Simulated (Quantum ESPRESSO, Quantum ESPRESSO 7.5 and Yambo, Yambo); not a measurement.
## Te2Mo (2H monolayer): one start, several treatments of the self-energy

How much does the gap of Te2Mo (2H monolayer) depend on the approximation to the self-energy?

Program: Quantum ESPRESSO 7.5 and Yambo 5.3.0. Level of theory: PBE and many-body steps on it, plane waves. Results are calculated unless marked as measured.

**What was measured.**

- Gap 1.175 eV: optical gap, A:1s exciton energy at zero field; optical transmission; 4 K; monolayer (exfoliated monolayer encapsulated in hBN) (“Revealing exciton masses and dielectric properties of monolayer semiconductors with high magnetic fields”, 2019, pmc:6744484).

- Gap 1.352 ± 0.003 eV: free-particle direct gap at K; magneto-absorption of Rydberg excitons; 4 K; monolayer (exfoliated monolayer encapsulated in hBN; kappa assumed 4.4) (“Revealing exciton masses and dielectric properties of monolayer semiconductors with high magnetic fields”, 2019, pmc:6744484).

- Gap 1.9 eV: quasiparticle gap from dI/dV spectrum; scanning tunneling spectroscopy; 9 K; monolayer (MBE-grown monolayer on HOPG, 1H domain) on HOPG (“Electronic Janus lattice and kagome-like bands in coloring-triangular MoTe2 monolayers”, 2023, pmc:10562484).

- Gap 1.1 eV: direct optical gap (A exciton) from PL; photoluminescence; 300 K; monolayer (exfoliated monolayer on 90 nm SiO2/Si) on SiO2/Si (“Direct versus indirect band gap emission and exciton-exciton annihilation in atomically thin molybdenum ditelluride (MoTe2)”, 2016, arxiv:1602.03071).

## (1) Starting point

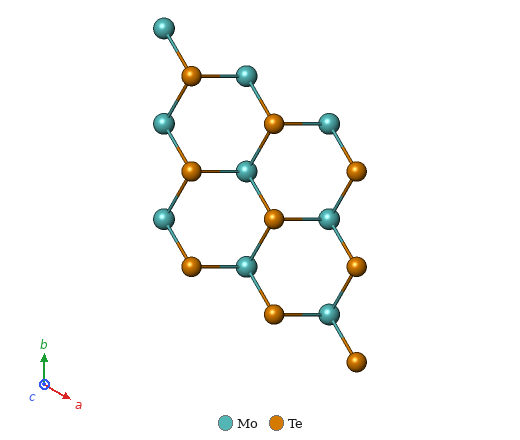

The cell as given, from above (molybdenum teal, tellurium orange). 3×3×1 cells are drawn.

The cell holds 3 atoms: 1 Mo and 2 Te. Cell: a = 3.560 Å, b = 3.560 Å, c = 17.000 Å, α = 90.0°, β = 90.0°, γ = 120.0°. Vacuum lies along c.

The structure was relaxed with PBE. The runs that relaxed it are not among those shown. Spin-orbit coupling is left out unless a step names it.

## (2) Empty states on the mesh, 6×6×1 mesh, 279 bands

This step: Quantum ESPRESSO 7.5; DFT, PBE, plane waves, norm-conserving pseudopotentials.

The sums over transitions need many empty states on a uniform mesh; this step solves for them.

The input, pw.in:

```
&control
  calculation = 'nscf'
  prefix = 'x'
  outdir = 'o'
  pseudo_dir = 'pseudo'
/
&system
  ibrav = 0
  nat = 3
  ntyp = 2
  ecutwfc = 88.0
  nbnd = 279
  force_symmorphic = .true.
/
&electrons
  conv_thr = 1e-9
  electron_maxstep = 80
  diago_full_acc = .true.
  diago_thr_init = 5e-6
/
ATOMIC_SPECIES
  Mo 95.95 Mo.upf
  Te 127.6 Te.upf
CELL_PARAMETERS angstrom
  3.5604220229 -0.0000000002 0.0000000000
  -1.7802110113 3.0834159202 0.0000000000
  0.0000000000 0.0000000000 17.0000000000
ATOMIC_POSITIONS crystal
  Mo 0.3333333333 0.6666666667 0.5000000000
  Te 0.6666666667 0.3333333333 0.6064934468
  Te 0.6666666667 0.3333333333 0.3935065532
K_POINTS automatic
  6 6 1 0 0 0
```

On the command line:

```sh
> OMP_NUM_THREADS=1 mpirun -n 4 pw.x -nk 4 -in pw.in > pw.out
```

The program printed:

```text
Program PWSCF v.7.5 starts

     This program is part of the open-source Quantum ESPRESSO suite
     for quantum simulation of materials; please cite
         "P. Giannozzi et al., J. Phys.:Condens. Matter 21 395502 (2009);
         "P. Giannozzi et al., J. Phys.:Condens. Matter 29 465901 (2017);
         "P. Giannozzi et al., J. Chem. Phys. 152 154105 (2020);
     in publications or presentations arising from this work. More details at

     Atomic positions and unit cell read from directory:
     o/x.save/

     Message from routine setup:
[...]
22.8117  22.8600  23.1516  23.3295  23.8069  24.4391  24.6463  24.9279
     [... 23 further rows ...]
    66.2498  66.5808  66.6600  66.9324  66.9787  67.3110  67.7152  67.8613
    68.2847  68.4269  68.5847  68.8528  69.2028  69.2127  69.3393

          k =-0.0000-0.5774 0.0000 ( 17560 PWs)   bands (ev):

     [... further k-points ...]

     highest occupied, lowest unoccupied level (ev):     2.6091    3.6787

     XML data file, pseudopotentials, collected wavefunctions

=------------------------------------------------------------------------------=
   JOB DONE.
=------------------------------------------------------------------------------=
```

Wall time 4.1 min (4 MPI ranks of Intel Xeon Platinum 8259CL at 2.50GHz (Skylake/Cascade Lake), shared host); peak memory 2 GiB.

This step gave:

* gap: 1.070 eV
* k of the valence top: 0.3333, 0.3333, 0
* k of the conduction bottom: 0.3333, 0.3333, 0
* least direct gap: 1.070 eV
* k points computed: 7
* lowest point of the top converged band, above the valence top: 65.7151 eV

On this mesh the gap is 1.070 eV.

The density comes from a self-consistent run that is not shown.

## (3) Conversion and set-up

This step: Yambo 5.3.0; conversion and set-up on PBE, plane waves, norm-conserving pseudopotentials.

The states are converted to the many-body program's format and the q mesh is built.

On the command line:

```sh
> (cd o/x.save; p2y > p2y.log; mv SAVE ../..); yambo > setup.log
```

The program printed:

```text
 Yambo, version 5.3.0

 [02] CORE Variables Setup
 =========================

  [02.01] Unit cells
  ==================

  Cell kind             :  HCP
  Atoms in the cell     :  Mo  Te
  number of Mo atoms    :  1
  number of Te atoms    :  2

  List of atomic masses
  Mass of Mo    :  95.95000
  Mass of Te    :  127.6000

  List of atomic coordinates    : [cc]
  Mo1       : -0.14744E-09   3.8845       16.063      order 1
  Te1       :   3.36411   1.94227  19.48381  order 2
  Te2       :   3.36411   1.94227  12.64153  order 3

[...]
BZ  Q-points                                      :   36

 K/Q-points units:
 rlu = crystal or reduced units; cc = cartesian coordinates; iku = interal k-units

 Q [1]          [rlu]:  0.000000  0.000000  0.000000
 Q [2]          [rlu]:  0.11421E-16  0.16667       0.0000
 Q [3]          [rlu]:  0.22841E-16  0.33333       0.0000
 Q [4]          [rlu]: -0.34262E-16 -0.50000       0.0000
 Q [5]          [rlu]:  0.166667  0.166667  0.000000
 Q [6]          [rlu]:  0.166667  0.333333  0.000000
 Q [7]          [rlu]:  0.333333  0.333333  0.000000

  [03.01] X indexes
  =================

   [03.01.01] Sigma indexes
   ========================

 [06] Game Over & Game summary
```

## (4) G0W0, Godby-Needs plasmon pole

G0W0 replaces the xc potential by the self-energy, built once from these orbitals. Only a window of levels is corrected, while the sums run over the empty bands that the input names.

This step: G0W0 on PBE, plane waves, norm-conserving pseudopotentials.

The input, gw2.in:

```
HF_and_locXC
gw0
dyson
ppa
em1d
rim_cut
rim_w
RandQpts= 3000000
RandGvec= 100 RL
CUTGeo= "slab z"
RandGvecW= 9 RL
EXXRLvcs= 88 Ry
VXCRLvcs= 352 Ry
Chimod= "HARTREE"
% BndsRnXp
 1 | 146 |
%
NGsBlkXp= 8 Ry
% LongDrXp
 1 | 1 | 0 |
%
% GbndRnge
 1 | 146 |
%
DysSolver= "n"
ExtendOut
PPAPntXp= 27.21138 eV
% QPkrange
 7 | 7 | 30 | 33 |
 1 | 1 | 30 | 33 |
%
```

On the command line:

```sh
> OMP_NUM_THREADS=1 mpirun -n 4 yambo -F gw2.in -J gw2 -C gw2 > gw2.log
```

The program printed:

```text
 Yambo, version 5.3.0

 [02] CORE Variables Setup
 =========================

  [... cell, symmetries and grids as in the set-up ...]

  [02.05] Energies & Occupations
  ==============================

  [X] === General ===
  [X] Electronic Temperature                        :  0.000000  0.000000 [eV K]
  [X] Bosonic    Temperature                        :  0.000000  0.000000 [eV K]
  [X] Finite Temperature mode                       : no
  [X] El. density                                   :  0.33221E+24 [cm-3]
  [X] Fermi Level                                   :  2.609119 [eV]

  [X] === Gaps and Widths ===
  [X] Conduction Band Min                           :  1.069542 [eV]
  [X] Valence Band Max                              :  0.000000 [eV]
  [X] Filled Bands                                  :  31
  [X] Empty Bands                                   :   32  279
  [X] Direct Gap                                    :  1.069542 [eV]
  [X] Direct Gap localized at k                     :   7
  [X] Indirect Gap                                  :  1.069542 [eV]
  [X] Indirect Gap between kpts                     :   7   7
  [X] Last valence band width                       :  0.685568 [eV]
  [X] 1st conduction band width                     :  1.949223 [eV]

 [03] Transferred momenta grid and indexing
 ==========================================

 IBZ Q-points                                      :   7
 BZ  Q-points                                      :   36

 K/Q-points units:
 rlu = crystal or reduced units; cc = cartesian coordinates; iku = interal k-units

 Q [1]          [rlu]:  0.000000  0.000000  0.000000
 Q [2]          [rlu]:  0.11421E-16  0.16667       0.0000
 Q [3]          [rlu]:  0.22841E-16  0.33333       0.0000
 Q [4]          [rlu]: -0.34262E-16 -0.50000       0.0000
 Q [5]          [rlu]:  0.166667  0.166667  0.000000
 Q [6]          [rlu]:  0.166667  0.333333  0.000000
 Q [7]          [rlu]:  0.333333  0.333333  0.000000

 [04] Coloumb potential Random Integration (RIM)
 ===============================================

 Performing RIM of v_slab

  [04.01] RIM initialization
  ==========================

  * Diagonal components only detected *

  8 x (sBL volume)        :  0.043767 [a.u.]
  sBZ random points       :  3000000
  Points outside the sBZ  :  24000829
  RL volume               :  0.196952 [a.u.]
  Integrated volume       :  0.196945 [a.u.]

  [04.02] RIM integrals
  =====================

  Gamma point sphere radius             :  0.042199 [a.u.]
  Points outside the sphere             :  2398884
  [Int_sBZ(q=0) 1/q^2]*(Vol_sBZ)^(-1/3) =:  7.596760
                                 should be <:  7.795600

  Summary of Coulomb integrals for non-metallic bands |Q|[au] RIM/Bare

  Q [1] 0.100000E-4 0.974493 * Q [2] 0.179721 1.054535
  Q [5] 0.311285 1.038603 * Q [3] 0.359441 1.031589
  Q [6] 0.475496 1.019719 * Q [4] 0.539162 1.015333
  Q [7] 0.622570 1.011718
  Non-periodic chartesian directions : none
  Optical renormalization            :  32.12534 [au]
  Polarizability dimension           : length

 [05] Coloumb potential CutOffslab
 =================================

 Cut directionsZ
 Slab Cutoff:Z
 Symmetry test passed : yes

 [06] Dipoles
 ============

  [06.01] Setup: observables and procedures
  =========================================

  [WARNING] [x,Vnl] slows the Dipoles computation. To neglect it rename the ns.kb_pp file

 [07] Dynamic Dielectric Matrix (PPA)
 ====================================

 [WR./gw2//ndb.pp]---------------------------------------------------------------
  Brillouin Zone Q/K grids (IBZ/BZ)                :    7   36    7   36
  RL vectors                                       :  21041 [WF]
  Coulomb cutoff potential                         : slab z
  Electronic Temperature                           :  0.000000 [K]
  Bosonic    Temperature                           :  0.000000 [K]
  PPA    diel. fun.  energies                      : Perdew, Burke & Ernzerhof(X)+Perdew, Burke & Ernzerhof(C)
[...]
E_xc :  -97.55301 [Ry]

  Local XC kind (lXC) : Perdew, Burke & Ernzerhof(X)+Perdew, Burke & Ernzerhof(C)
  Non-Local XC kind (nlXC) : Hartree-Fock

  Corrections @ K [1] :  [eV]
 <30|nlXC|30> = -17.49109 -0.61384E-17 <30|lXC|30> = -16.55110  0.000000
 <31|nlXC|31> = -15.90856 -0.57207E-17 <31|lXC|31> = -15.08019  0.000000
 <32|nlXC|32> = -10.92092 -0.59939E-18 <32|lXC|32> = -14.99641  0.000000
 <33|nlXC|33> = -10.92091  0.14210E-18 <33|lXC|33> = -14.99641  0.000000

  Corrections @ K [7] :  [eV]
 <30|nlXC|30> = -16.77301  0.11433E-16 <30|lXC|30> = -14.57351  0.000000
 <31|nlXC|31> = -16.11349 -0.12214E-16 <31|lXC|31> = -15.90213 -0.59005E-17
 <32|nlXC|32> = -12.90984 -0.25167E-17 <32|lXC|32> = -16.95358  0.000000
 <33|nlXC|33> = -10.88178  0.11836E-17 <33|lXC|33> = -15.05143  0.94408E-16

  [08.01] Hartree-Fock occupations report
  =======================================

  [Hartree-Fock] === General ===
  [Hartree-Fock] Electronic Temperature             :  0.000000  0.000000 [eV K]
  [Hartree-Fock] Bosonic    Temperature             :  0.000000  0.000000 [eV K]
  [Hartree-Fock] Finite Temperature mode            : no
  [Hartree-Fock] El. density                        :  0.33221E+24 [cm-3]
  [Hartree-Fock] Fermi Level                        :  2.609119 [eV]

  [Hartree-Fock] === Gaps and Widths ===
  [Hartree-Fock] Conduction Band Min                :  1.302240 [eV]
  [Hartree-Fock] Valence Band Max                   : -0.211359 [eV]
  [Hartree-Fock] Filled Bands                       :  31
  [Hartree-Fock] Empty Bands                        :   32  279
  [Hartree-Fock] Direct Gap                         :  1.708775 [eV]
  [Hartree-Fock] Direct Gap localized at k          :   4
  [Hartree-Fock] Indirect Gap                       :  1.513599 [eV]
  [Hartree-Fock] Indirect Gap between kpts          :   7   5
  [Hartree-Fock] Last valence band width            :  1.064631 [eV]
  [Hartree-Fock] 1st conduction band width          :  5.792010 [eV]

 [09] Dyson equation: Newton solver
 ==================================

  [09.01] RIM-W interpolation
  ===========================

  [WARNING] RIM-W works only for 2D semiconductors with slab cutoff
  Found compatible q grid: 2D
  q_min[ 1 ]:  0.16667      0.18825E-11   0.0000     [rlu]
   0.166667  0.083333  0.000000 [iku]
  q_min[ 2 ]:  0.11421E-16  0.16667       0.0000     [rlu]
   0.10811E-10  0.16667       0.0000     [iku]
  G-vectors :   9
  G-vectors loaded:   63
  Number of interpolated frequencies:  2

  Evaluating coefficients q = 0
  Evaluating coefficients q = 0

  [09.02] RIM-W integrals
  =======================

  8 x (sBL volume)        :  0.043767 [a.u.]
  sBZ random points       :  3000000
  Points outside the sBZ  :  24000829
  RL volume               :  0.196952 [a.u.]
  Integrated volume       :  0.196945 [a.u.]

  [09.03] RIM integrals
  =====================

  Comparison between head Wc = W - v averages: < Wc > [au] RIM-W/RIM

   < -Wc [Q = 1] > 0.426731E-1 0.835357E-4 * < -Wc [Q = 2] > 0.005467 0.005284
   < -Wc [Q = 3] > 0.977425E-3 0.958979E-3 * < -Wc [Q = 4] > 0.333860E-3 0.330510E-3
   < -Wc [Q = 5] > 0.001418 0.001384 * < -Wc [Q = 6] > 0.470042E-3 0.464897E-3
   < -Wc [Q = 7] > 0.226220E-3 0.224705E-3

  Comparison between head Wc = W - v averages: < Wc > [au] RIM-W/RIM

   < -Wc [G = 1,G`=0] > 0.426731E-1 0.835357E-4 * < -Wc [G = 2,G`=0] >-0.002482 0.000000
   < -Wc [G = 3,G`=0] >-0.002482 0.000000 * < -Wc [G = 4,G`=0] >-0.370898E-4  0.00000
   < -Wc [G = 5,G`=0] >-0.370898E-4  0.00000 * < -Wc [G = 6,G`=0] > 0.180454E-3  0.00000
   < -Wc [G = 7,G`=0] > 0.180454E-3  0.00000 * < -Wc [G = 8,G`=0] >-0.188589E-4  0.00000
   < -Wc [G = 9,G`=0] >-0.188589E-4  0.00000

 [10] G0W0 (W PPA)
 =================

 [  GW  ] Bands range     :    1  146
 [GW/PPA] G damping       :  0.100000 [eV]

 QP @ state[ 1 ] K range:  1  1
 QP @ state[ 1 ] b range:   30   33
 QP @ state[ 2 ] K range:   7   7
 QP @ state[ 2 ] b range:   30   33

  Sc/G bands                                       :    1  146
  Sc/G damping                                     :  0.100000 ev
  Sc bands terminator                              : no
  Sx RL components                                 :  17489

  QP @ state[ 1 ] K range                          :  1  1
  QP @ state[ 1 ] b range                          :   30   33
  QP @ state[ 2 ] K range                          :   7   7
  QP @ state[ 2 ] b range                          :   30   33
  GF energies kind                                 : Perdew, Burke & Ernzerhof(X)+Perdew, Burke & Ernzerhof(C)
  GF WF`s kind                                     : Perdew, Burke & Ernzerhof(X)+Perdew, Burke & Ernzerhof(C)
  Xs energies kind                                 : Perdew, Burke & Ernzerhof(X)+Perdew, Burke & Ernzerhof(C)
  Xs WF`s kind                                     : Perdew, Burke & Ernzerhof(X)+Perdew, Burke & Ernzerhof(C)

 [14] Game Over & Game summary
```

Numbers from this step:

```
G0W0 gap on the points computed              : 1.731 eV
starting gap on the mesh                     : 1.070 eV
k of the valence top                         : 0.3333, 0.3333, 0
k of the conduction bottom                   : 0.3333, 0.3333, 0
least direct G0W0 gap on the computed points : 1.731 eV
Z at the valence top                         : 0.7216
Z at the conduction bottom                   : 0.7151
```

The gap on the mesh goes from 1.07 eV to 1.73 eV, a correction of +0.66 eV.

(Continued in part 2 of 2.)

[Paths, hosts, dates, memory and timing lines, banners, echoed tables and standing remarks are left out of the program output.]

[Logs are printed without paths, hosts, clocks, repeated set-up lines and the standing remarks that a program may print on its own settings, such as how far it seeks lower states.]

[Runs of the session that timed out or met a known fault of the program may be left out.]

[Hosts, paths, dates, database ids (printed as entryN), source tags and the programs' standing remarks are cut or masked in the printed files.]
